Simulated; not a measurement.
# SiHO₂F₂ radical: a short trajectory

Aim: follow SiHO₂F₂ radical for 30 steps with a Langevin thermostat (300 K) and see how far bonds stretch and how energy moves between motion and potential.

Method: BLYP/def2-SVP with D3(BJ) dispersion; program: unnamed code, Gaussian basis.

### Step 1. Structure used throughout

The structure was relaxed beforehand with PBE0-D4/def2-TZVP.

SMILES `[O][Si](O)(F)F`, 6 atoms, charge 0, spin multiplicity 2.

Atoms are counted from 1 here; the program's logs count them from 0.

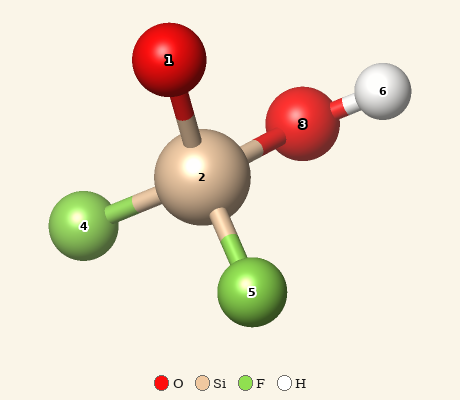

The structure; oxygen red, silicon light orange, fluorine green, hydrogen white; atoms are numbered from 1 in the order of the file.

Coordinates:

```
atom    x (Å)    y (Å)    z (Å)
  O1   0.4937  -1.2655  -1.0689
 Si2  -0.2232   0.0075  -0.3029
  O3   0.2069  -0.0622   1.2466
  F4  -1.7897  -0.0432  -0.3547
  F5   0.2182   1.3231  -1.0459
  H6   1.1361  -0.0239   1.4796
```

### Step 2. Dynamics

Contents of in.yaml:

```yaml
crystal:
  periodic: [false, false, false]
  atoms:
    - {symbol: O, position_ang: [0.493679, -1.265477, -1.068869]}
    - {symbol: Si, position_ang: [-0.223191, 0.007541, -0.302872]}
    - {symbol: O, position_ang: [0.206862, -0.062162, 1.246594]}
    - {symbol: F, position_ang: [-1.789720, -0.043215, -0.354728]}
    - {symbol: F, position_ang: [0.218229, 1.323093, -1.045940]}
    - {symbol: H, position_ang: [1.136142, -0.023880, 1.479614]}
basis:
  gaussian: {orbitals: def2-SVP}
magnetization: {spin_polarized: true, initial_magnetization: 1}
hamiltonian: {xc: {name: BLYP}, dispersion: d3bj}
md: {timestep: 1 fs, n_steps: 30, ensemble: nvt_langevin, temperature: 300, initial_velocities: maxwell_boltzmann, friction: 0.01, seed: 547}
```

On the command line:

```bash
$ dft run in.yaml --threads 4 --pin off --events-out ev --progress --plain --max-ram 10444MiB
```

Log:

```text
Functional definition: BLYP
  name "BLYP"
  cite "Becke, Phys. Rev. A 38, 3098 (1988) doi:10.1103/PhysRevA.38.3098"
  cite "Lee, Yang & Parr, Phys. Rev. B 37, 785 (1988) doi:10.1103/PhysRevB.37.785"
  parameter beta = 0.0042
  parameter a = 0.04918
  parameter b = 0.132
  parameter c = 0.2533
  parameter d = 0.349
  exchange = b88_x(beta = beta)
  correlation = lyp_c(a = a, b = b, c = c, d = d)
836 factors; their error is unknown
mean field evaluation 1: about -17404.9166 eV, gradient 5.2e1 eV
mean field evaluation 2: about -17378.0752 eV, gradient 9.7e1 eV
mean field evaluation 4: about -17413.7138 eV, gradient 3.1e0 eV
mean field evaluation 8: about -17413.7658 eV, gradient 2.3e-1 eV
mean field evaluation 16: about -17413.7116 eV, gradient 2.3e-3 eV
mean field evaluation 32: about -17413.3030 eV, gradient 6.2e0 eV
mean field -17413.71162216 eV, -639.9420986765 hartree, gradient 3.7e-6 eV, S^2 0.752078; 4 other end points of the search recorded, 0 dependent functions left out
the calculation of the forces begins
reference -17413.71185531 eV, -639.9421072447 hartree; 25, 24 occupied and 54, 55 virtual orbitals, 836 factors
md step     0: t =     0.00 fs  T =   250.0 K  F+E_penalty+E_count = -17413.91477445 eV  E_kin = 0.193890 eV  (102 SCF iters)
these checks for a lower state are left out or cut short: starts, cluster_reference, orbital_swaps, neighbouring_geometries, increment
836 factors; their error is unknown
mean field -17413.71068150 eV, -639.9420641082 hartree, gradient 6.5e-6 eV, S^2 0.752094; 0 other end points of the search recorded, 0 dependent functions left out
the calculation of the forces begins
reference -17413.71091505 eV, -639.9420726909 hartree; 25, 24 occupied and 54, 55 virtual orbitals, 836 factors
md step     1: t =     1.00 fs  T =   237.9 K  F+E_penalty+E_count = -17413.91364194 eV  E_kin = 0.184505 eV  (43 SCF iters, 3 dispersion substeps)
these checks for a lower state are left out or cut short: starts, cluster_reference, orbital_swaps, neighbouring_geometries, increment
836 factors; their error is unknown
mean field evaluation 64: about -17413.7024 eV, gradient 1.3e-5 eV
mean field -17413.70239891 eV, -639.9417597284 hartree, gradient 1.3e-5 eV, S^2 0.752113; 0 other end points of the search recorded, 0 dependent functions left out
the calculation of the forces begins
reference -17413.70263292 eV, -639.9417683283 hartree; 25, 24 occupied and 54, 55 virtual orbitals, 836 factors
md step     2: t =     2.00 fs  T =   199.3 K  F+E_penalty+E_count = -17413.90514810 eV  E_kin = 0.154542 eV  (40 SCF iters, 3 dispersion substeps)
[... from here on, the SCF cycles and remarks between the steps are left out ...]
md step     3: t =     3.00 fs  T =   194.6 K  F+E_penalty+E_count = -17413.89915089 eV  E_kin = 0.150894 eV  (41 SCF iters, 3 dispersion substeps)
md step     4: t =     4.00 fs  T =   191.4 K  F+E_penalty+E_count = -17413.90226277 eV  E_kin = 0.148430 eV  (39 SCF iters, 3 dispersion substeps)
md step     5: t =     5.00 fs  T =   181.7 K  F+E_penalty+E_count = -17413.91084356 eV  E_kin = 0.140928 eV  (39 SCF iters, 3 dispersion substeps)
md step     6: t =     6.00 fs  T =   215.8 K  F+E_penalty+E_count = -17413.91999073 eV  E_kin = 0.167356 eV  (38 SCF iters, 3 dispersion substeps)
md step     7: t =     7.00 fs  T =   237.4 K  F+E_penalty+E_count = -17413.92808514 eV  E_kin = 0.184097 eV  (38 SCF iters, 3 dispersion substeps)
md step     8: t =     8.00 fs  T =   245.5 K  F+E_penalty+E_count = -17413.94013457 eV  E_kin = 0.190420 eV  (41 SCF iters, 3 dispersion substeps)
md step     9: t =     9.00 fs  T =   260.1 K  F+E_penalty+E_count = -17413.95233592 eV  E_kin = 0.201730 eV  (41 SCF iters, 3 dispersion substeps)
md step    10: t =    10.00 fs  T =   255.7 K  F+E_penalty+E_count = -17413.96044971 eV  E_kin = 0.198321 eV  (40 SCF iters, 3 dispersion substeps)
md step    11: t =    11.00 fs  T =   261.2 K  F+E_penalty+E_count = -17413.96702371 eV  E_kin = 0.202579 eV  (40 SCF iters, 3 dispersion substeps)
md step    12: t =    12.00 fs  T =   241.6 K  F+E_penalty+E_count = -17413.97461112 eV  E_kin = 0.187359 eV  (42 SCF iters, 3 dispersion substeps)
md step    13: t =    13.00 fs  T =   251.8 K  F+E_penalty+E_count = -17413.98297733 eV  E_kin = 0.195286 eV  (42 SCF iters, 3 dispersion substeps)
md step    14: t =    14.00 fs  T =   250.0 K  F+E_penalty+E_count = -17413.98851565 eV  E_kin = 0.193897 eV  (41 SCF iters, 3 dispersion substeps)
md step    15: t =    15.00 fs  T =   268.6 K  F+E_penalty+E_count = -17413.98894474 eV  E_kin = 0.208321 eV  (43 SCF iters, 3 dispersion substeps)
md step    16: t =    16.00 fs  T =   263.0 K  F+E_penalty+E_count = -17413.98848295 eV  E_kin = 0.203939 eV  (39 SCF iters, 3 dispersion substeps)
md step    17: t =    17.00 fs  T =   269.8 K  F+E_penalty+E_count = -17413.98924261 eV  E_kin = 0.209255 eV  (39 SCF iters, 3 dispersion substeps)
md step    18: t =    18.00 fs  T =   315.5 K  F+E_penalty+E_count = -17413.98799251 eV  E_kin = 0.244677 eV  (39 SCF iters, 3 dispersion substeps)
md step    19: t =    19.00 fs  T =   283.9 K  F+E_penalty+E_count = -17413.97963588 eV  E_kin = 0.220160 eV  (40 SCF iters, 3 dispersion substeps)
md step    20: t =    20.00 fs  T =   283.3 K  F+E_penalty+E_count = -17413.96459702 eV  E_kin = 0.219719 eV  (41 SCF iters, 3 dispersion substeps)
md step    21: t =    21.00 fs  T =   271.2 K  F+E_penalty+E_count = -17413.95228081 eV  E_kin = 0.210369 eV  (40 SCF iters, 3 dispersion substeps)
md step    22: t =    22.00 fs  T =   285.5 K  F+E_penalty+E_count = -17413.94435407 eV  E_kin = 0.221387 eV  (39 SCF iters, 3 dispersion substeps)
md step    23: t =    23.00 fs  T =   262.1 K  F+E_penalty+E_count = -17413.93047266 eV  E_kin = 0.203242 eV  (39 SCF iters, 3 dispersion substeps)
md step    24: t =    24.00 fs  T =   220.4 K  F+E_penalty+E_count = -17413.90445646 eV  E_kin = 0.170971 eV  (38 SCF iters, 3 dispersion substeps)
md step    25: t =    25.00 fs  T =   172.8 K  F+E_penalty+E_count = -17413.88203528 eV  E_kin = 0.134008 eV  (39 SCF iters, 3 dispersion substeps)
md step    26: t =    26.00 fs  T =   154.8 K  F+E_penalty+E_count = -17413.87945987 eV  E_kin = 0.120091 eV  (39 SCF iters, 3 dispersion substeps)
md step    27: t =    27.00 fs  T =   147.3 K  F+E_penalty+E_count = -17413.88251159 eV  E_kin = 0.114214 eV  (38 SCF iters, 3 dispersion substeps)
md step    28: t =    28.00 fs  T =   144.3 K  F+E_penalty+E_count = -17413.87796631 eV  E_kin = 0.111931 eV  (36 SCF iters, 3 dispersion substeps)
md step    29: t =    29.00 fs  T =   140.3 K  F+E_penalty+E_count = -17413.87470471 eV  E_kin = 0.108799 eV  (36 SCF iters, 3 dispersion substeps)
these checks for a lower state are left out or cut short: starts, cluster_reference, orbital_swaps, neighbouring_geometries, increment
836 factors; their error is unknown
mean field -17413.68886398 eV, -639.9412623292 hartree, gradient 1.7e-5 eV, S^2 0.752721; 0 other end points of the search recorded, 0 dependent functions left out
the calculation of the forces begins
reference -17413.68909848 eV, -639.9412709467 hartree; 25, 24 occupied and 54, 55 virtual orbitals, 836 factors
836 factors; their error is unknown
mean field evaluation 352: about -17404.9905 eV, gradient 5.1e1 eV
mean field evaluation 384: about -17413.6697 eV, gradient 1.5e0 eV
mean field -17413.68886398 eV, -639.9412623292 hartree, gradient 1.7e-5 eV, S^2 0.752721; 4 other end points of the search recorded, 0 dependent functions left out
the calculation of the forces begins
reference -17413.68909848 eV, -639.9412709467 hartree; 25, 24 occupied and 54, 55 virtual orbitals, 836 factors
md step    30: t =    30.00 fs  T =   160.8 K  F+E_penalty+E_count = -17413.88783690 eV  E_kin = 0.124723 eV  (78 SCF iters, 3 dispersion substeps)
Total energy: -17413.88807139 eV, -639.9485830664 hartree
Atom 0 at     0.586448    -1.324989    -1.011058 Å, force    -0.623142     1.456267     0.365516 eV/Å
Atom 1 at    -0.219420     0.038077    -0.357188 Å, force    -0.207580    -1.358076     0.173511 eV/Å
Atom 2 at     0.258454    -0.194297     1.271479 Å, force     0.716318     1.037579    -0.950272 eV/Å
Atom 3 at    -1.856712    -0.105250    -0.400108 Å, force     0.953544     0.161670     0.009480 eV/Å
Atom 4 at     0.105065     1.498582    -1.035204 Å, force     0.051916    -0.803584     0.462064 eV/Å
Atom 5 at     1.157995     0.215834     1.445357 Å, force    -0.891057    -0.493857    -0.060298 eV/Å
Dipole moment:     0.343109     0.276564     0.243197 e Å
```

It took 26 s on 4 threads of Intel Xeon Platinum 8488C, shared host.

### Step 3. Frames and traces

Every 2 steps, with energies from the start:

```
time (fs)  T (K)  potential (meV)  Si2–O3 (Å)
      0.0    250              0.0       1.610
      2.0    199              9.6       1.616
      4.0    191             12.5       1.625
      6.0    216             -5.2       1.635
      8.0    246            -25.4       1.645
     10.0    256            -45.7       1.652
     12.0    242            -59.8       1.659
     14.0    250            -73.7       1.667
     16.0    263            -73.7       1.680
     18.0    315            -73.2       1.692
     20.0    283            -49.8       1.704
     22.0    285            -29.6       1.715
     24.0    220             10.3       1.724
     26.0    155             35.3       1.727
     28.0    144             36.8       1.722
     30.0    161             26.9       1.713
```

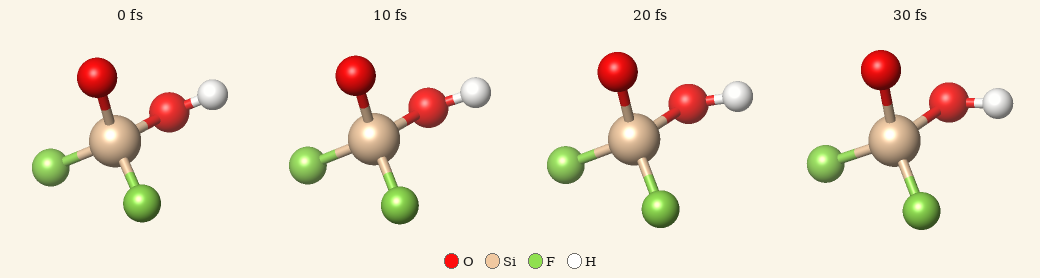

Four frames; sticks are those of the first frame.

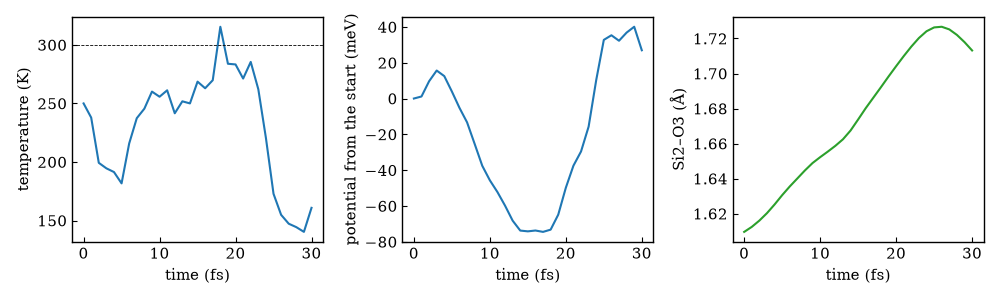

Temperature (the set value dashed), potential energy and the bond that swings most.

Positions (Å) and forces (eV/Å) at 30.0 fs:

```xyz
6

O     0.586   -1.325   -1.011   -0.623    1.456    0.366
Si   -0.219    0.038   -0.357   -0.208   -1.358    0.174
O     0.258   -0.194    1.271    0.716    1.038   -0.950
F    -1.857   -0.105   -0.400    0.954    0.162    0.009
F     0.105    1.499   -1.035    0.052   -0.804    0.462
H     1.158    0.216    1.445   -0.891   -0.494   -0.060
```

### Step 4. What came out

| quantity | value |
| --- | --- |
| length | 30 steps of 1.0 fs |
| temperature, first and last frame | 250, 161 K |
| temperature, second half | mean 228 K, from 140 to 315 K |
| swing of the potential | 115 meV |
| range of Si2–O3 | 1.610 to 1.727 Å |

In words: The temperature starts at 250 K and ranges from 140 to 315 K; in so small a system it swings widely. The first value differs from the one set because the log counts other degrees of freedom than the draw of velocities did. Si2–O3 swings most, by 0.12 Å; no bond breaks. A run of 30 fs gives no averages.
